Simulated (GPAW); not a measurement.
## Optical response of TePb

Aim: the dielectric function of TePb, and the optical constants that follow from it.

Method: DFT, PBE, plane-wave PAW (GPAW data sets), scalar-relativistic, RPA, optical limit, in GPAW 26.7.0.

## 1. Set-up

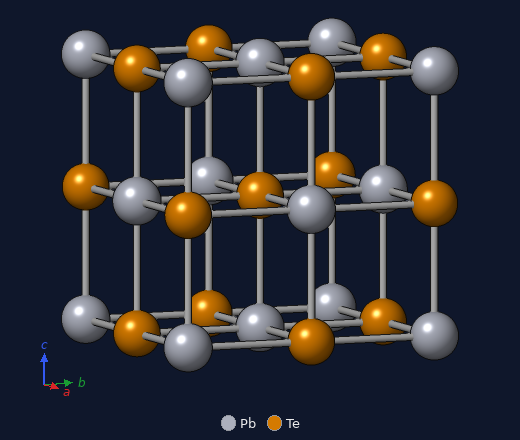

The cell as given, slightly off an axis (lead light grey, tellurium orange). This picture shows the conventional cell, with its axes. Some periodic images of atoms are drawn too.

Coordinates:

```cif
data_structure
_symmetry_space_group_name_H-M 'P 1'
_symmetry_Int_Tables_number 1
_cell_length_a 4.5693
_cell_length_b 4.5693
_cell_length_c 4.5693
_cell_angle_alpha 60.000
_cell_angle_beta 60.000
_cell_angle_gamma 60.000
_cell_volume 67.46
loop_
_atom_site_label
_atom_site_type_symbol
_atom_site_fract_x
_atom_site_fract_y
_atom_site_fract_z
_atom_site_occupancy
Pb1 Pb 0.00000 0.00000 0.00000 1
Te2 Te 0.50000 0.50000 0.50000 1
```

## 2. Dielectric function, RPA

Local fields let the induced charge screen the field inside the cell, which as a rule lowers ε, most along directions where the density is uneven.

df.py

```python
from gpaw.response.df import DielectricFunction

df = DielectricFunction('full.gpw', frequencies={'type': 'nonlinear', 'domega0': 0.03, 'omega2': 8},
                        ecut=50,
                        eta=0.15,
                        nbands=42,
                        txt='df.txt')
for direction in ['x']:
    df.get_dielectric_function(xc='RPA', direction=direction, filename=f'df_{direction}.csv')
```

Run with:

```console
$ OMP_NUM_THREADS=1 python df.py
```

Numbers of over 12 decimals in the logs are rounded to 6 here.

The log of the run:

```text
Using integrator: PointIntegrator
NonLinearFrequencyDescriptor(from 0.000 to 47.973 eV, 460 points)
Nonperiodic BCs:  [False False False]
Using integrator: PointIntegrator
NonLinearFrequencyDescriptor(from 0.000 to 47.973 eV, 460 points)
Nonperiodic BCs:  [False False False]

Calculating chi0 body with:
    Ground state adapter containing:
    Number of spins: 1
    Number of kpoints: 729
    Number of irreducible kpoints: 35
    Number of completely occupied states: 10
    Number of partially occupied states: 10

    Linear response parametrization:
    q_c: [0.0, 0.0, 0.0]
    Number of frequency points: 460
    Planewave cutoff: 50.0
    Number of bands: 42
    Number of planewaves: 59
    Broadening (eta): 0.15

Integrating chi0 body.

Symmetries of q_c:
    Direct symmetries (Uq -> q): 48
    Indirect symmetries (TUq -> q): 0
In total 48 allowed symmetries.

35 groups of equivalent kpoints. 95.198903% reduction.

Integral kind: spectral function

Calculating chi0 optical extensions with:
    Ground state adapter containing:
    Number of spins: 1
    Number of kpoints: 729
    Number of irreducible kpoints: 35
    Number of completely occupied states: 10
    Number of partially occupied states: 10

    Linear response parametrization:
    Number of frequency points: 460
    Planewave cutoff: 50.0
    Number of bands: 42
    Number of planewaves: 59
    Broadening (eta): 0.15
Integrating chi0 head and wings.

Symmetries of q_c:
    Direct symmetries (Uq -> q): 48
    Indirect symmetries (TUq -> q): 0
In total 48 allowed symmetries.

35 groups of equivalent kpoints. 95.198903% reduction.

Integral kind: spectral function wings
```

It took 10 s on 1 thread of AMD EPYC 7R13 (Zen 3), shared host; peak memory 0.3 GiB.

Numbers from this step:

```
electronic dielectric constant ε∞, mean over x, y and z (by symmetry where fewer were run) : 26.96
main peak of Im epsilon, first axis                                                        : 1.909 eV
```

The Im ε, E ∥ x has structure finer than the step of the table below, so its rows give means over 1 eV, whole bins alone (the curve runs from 0 to 14.0 eV). Peaks (eV: height): 1.9: 64.2.

Values under the direct gap are tails of Lorentzian lines. The Im ε, E ∥ x by photon energy; means over each step:

| photon energy (eV) | Im ε, E ∥ x |
| --- | --- |
| 1 | 8.84 |
| 2 | 46.1 |
| 3 | 14.4 |
| 4 | 4.70 |
| 5 | 2.26 |
| 6 | 2.95 |
| 7 | 3.47 |
| 8 | 2.09 |
| 9 | 1.49 |
| 10 | 1.24 |
| 11 | 0.970 |
| 12 | 0.722 |
| 13 | 0.552 |

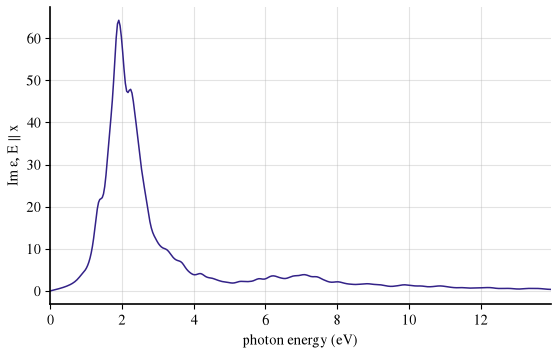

Im ε, E ∥ x against photon energy.

The Re ε, E ∥ x by photon energy:

| photon energy (eV) | Re ε, E ∥ x |
| --- | --- |
| 0 | 27.0 |
| 1 | 35.9 |
| 2 | 3.59 |
| 3 | -13.8 |
| 4 | -6.52 |
| 5 | -2.65 |
| 6 | -0.337 |
| 7 | -0.846 |
| 8 | -1.54 |
| 9 | -1.09 |
| 10 | -0.755 |
| 11 | -0.686 |
| 12 | -0.228 |
| 13 | -0.154 |

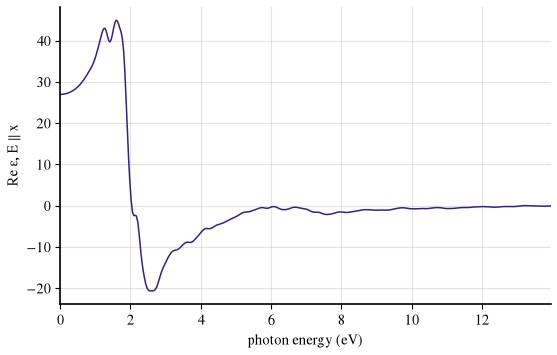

Re ε, E ∥ x against photon energy.

Refractive index n and extinction k against photon energy:

| photon energy (eV) | n | k |
| --- | --- | --- |
| 0 | 5.19 | 0 |
| 1 | 6.01 | 0.440 |
| 2 | 5.59 | 5.26 |
| 3 | 1.44 | 3.98 |
| 4 | 0.730 | 2.66 |
| 5 | 0.568 | 1.72 |
| 6 | 1.13 | 1.27 |
| 7 | 1.23 | 1.53 |
| 8 | 0.746 | 1.45 |
| 9 | 0.643 | 1.23 |
| 10 | 0.632 | 1.07 |
| 11 | 0.543 | 0.990 |
| 12 | 0.522 | 0.707 |
| 13 | 0.412 | 0.569 |

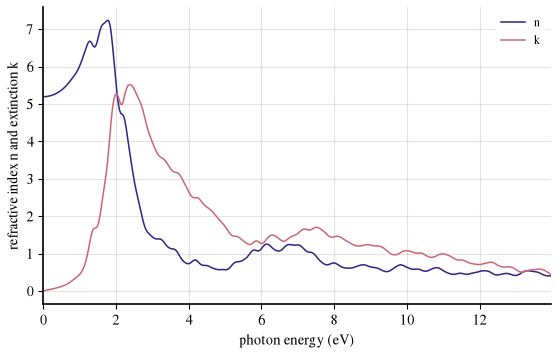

Refractive index n and extinction k, plotted against photon energy.

The reflectivity at normal incidence, E ∥ x has structure finer than the step of the table below, so its rows give means over 1 eV, whole bins alone (the curve runs from 0 to 14.0 eV). Peaks (eV: height): 2.8: 76.3, 7.7: 47.3, 10.4: 36.0, 11.2: 38.7, 12.4: 33.1, 13.9: 27.7.

The reflectivity at normal incidence, E ∥ x by photon energy; means over each step:

| photon energy (eV) | reflectivity at normal incidence, E ∥ x (%) |
| --- | --- |
| 1 | 51.8 |
| 2 | 66.6 |
| 3 | 73.0 |
| 4 | 69.1 |
| 5 | 54.2 |
| 6 | 29.9 |
| 7 | 34.2 |
| 8 | 44.4 |
| 9 | 38.7 |
| 10 | 33.1 |
| 11 | 34.0 |
| 12 | 29.8 |
| 13 | 25.1 |

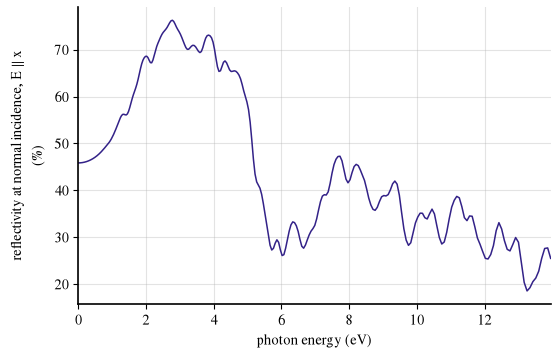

Reflectivity at normal incidence, E ∥ x against photon energy.

The Im ε, E ∥ x has structure finer than the step of the table below, so its rows give means over 1 eV, whole bins alone (the curve runs from 0 to 14.0 eV). Peaks (eV: height): without local fields 1.9: 71.4; with local fields 1.9: 64.2.

Values under the direct gap are tails of Lorentzian lines. Table of Im ε, E ∥ x by photon energy; means over each step:

| photon energy (eV) | without local fields | with local fields |
| --- | --- | --- |
| 1 | 9.85 | 8.84 |
| 2 | 50.2 | 46.1 |
| 3 | 14.0 | 14.4 |
| 4 | 4.66 | 4.70 |
| 5 | 2.53 | 2.26 |
| 6 | 4.09 | 2.95 |
| 7 | 4.54 | 3.47 |
| 8 | 2.33 | 2.09 |
| 9 | 1.88 | 1.49 |
| 10 | 1.54 | 1.24 |
| 11 | 1.02 | 0.970 |
| 12 | 0.761 | 0.722 |
| 13 | 0.580 | 0.552 |

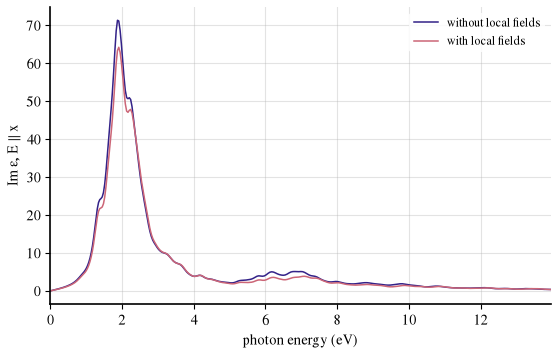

Im ε, E ∥ x against photon energy.

At chosen wavelengths:

| wavelength (nm) | n | k | R (%) | 1/α |
| --- | --- | --- | --- | --- |
| 1064 | 6.46 | 0.774 | 54.0 | 109 nm |
| 800 | 6.92 | 1.951 | 58.4 | 33 nm |
| 450 | 1.84 | 4.782 | 76.2 | 7.5 nm |
| 405 | 1.41 | 3.832 | 72.5 | 8.4 nm |
| 308 | 0.74 | 2.607 | 70.0 | 9.4 nm |
| 248 | 0.57 | 1.726 | 58.2 | 11 nm |
| 193 | 1.08 | 1.442 | 32.6 | 11 nm |

Below the direct gap, k and the depth come from the tails of the Lorentzian lines, not from transitions.

## 3. Outcome

| Property | Result |
| --- | --- |
| electronic dielectric constant ε∞, mean over x, y and z (by symmetry where fewer were run) (RPA) | 27.0 |
| main peak of Im epsilon, first axis | 1.91 eV |

What this shows: At this level (PBE, RPA) TePb has ε∞ = 27.0 and n = 5.69 at 1550 nm, and Im ε peaks at 1.9 eV. Local fields change the static value along x from 29.17 to 26.96 (-8 %). Excitons and phonon-assisted transitions are missing; PBE gaps are as a rule too small, which pulls the onset down and ε∞ up, while the missing spin-orbit coupling works the other way with such heavy atoms. Spin-orbit coupling is left out although heavy atoms are present. The sum runs over mesh points, so small or evenly spaced maxima can still be ripples of the mesh.

[Machine, clock and banner lines and Python warnings are left out of the logs.]

[Logs are printed without paths, hosts, clocks, repeated set-up lines and the standing remarks that a program may print on its own settings, such as how far it seeks lower states.]

[Hosts, paths, dates, database ids (printed as entryN), source tags and the programs' standing remarks are cut or masked in the printed files.]
